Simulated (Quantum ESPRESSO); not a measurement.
# Neighbours in ZrP, shell by shell

ZrP in the hexagonal space group P6₃/mmc; a = 3.701 Å and c = 12.595 Å. The picture shows the structure after relaxing cell and atoms with PBE in Quantum ESPRESSO.

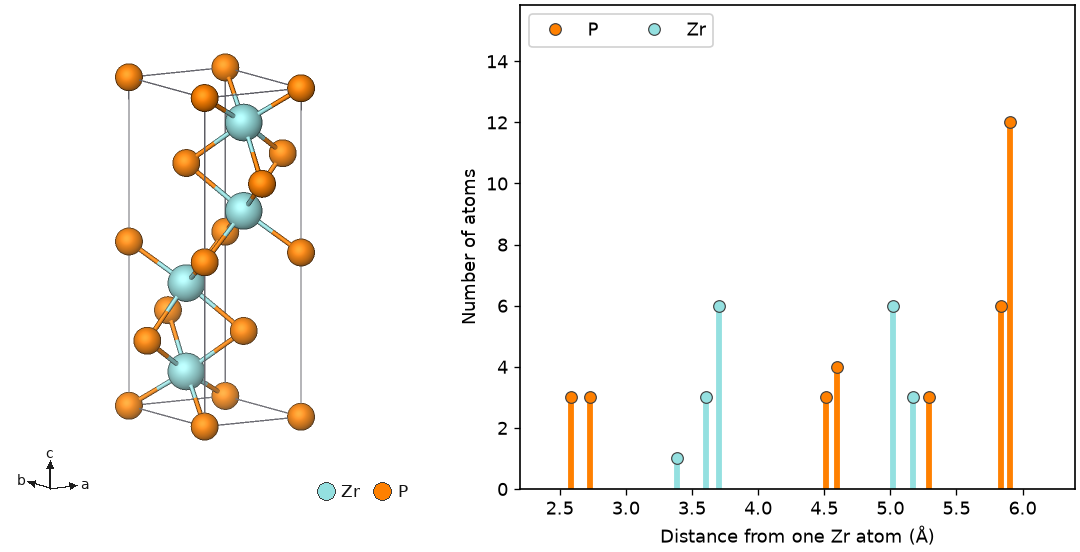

Counting outward from one Zr, the atoms come in shells: 3 P at 2.58 Å, 3 P at 2.73 Å, 1 Zr at 3.39 Å and 3 Zr at 3.61 Å. A pair distribution function has its peaks at these distances, each broadened by the atoms' motion. The nearest other Zr atoms lie 3.39 Å away, 1.31 times as far as the first shell.

| distance (Å) | element | atoms |
| --- | --- | --- |
| 2.585 | P | 3 |
| 2.727 | P | 3 |
| 3.389 | Zr | 1 |
| 3.609 | Zr | 3 |
| 3.701 | Zr | 6 |
| 4.515 | P | 3 |
| 4.599 | P | 4 |
| 5.018 | Zr | 6 |
| 5.170 | Zr | 3 |
| 5.294 | P | 3 |
| 5.838 | P | 6 |
| 5.905 | P | 12 |

The run says nothing on whether this crystal structure is the stable one.

Run time: 7.1 min on 4 MPI ranks of Arm Neoverse V1, shared host (Quantum ESPRESSO's pw.x, cell relaxation, PBE, ZrP, 8 atoms, k-mesh 9×9×2, cutoff 884.4 eV).

[This study's Quantum ESPRESSO runs used version 7.5.]
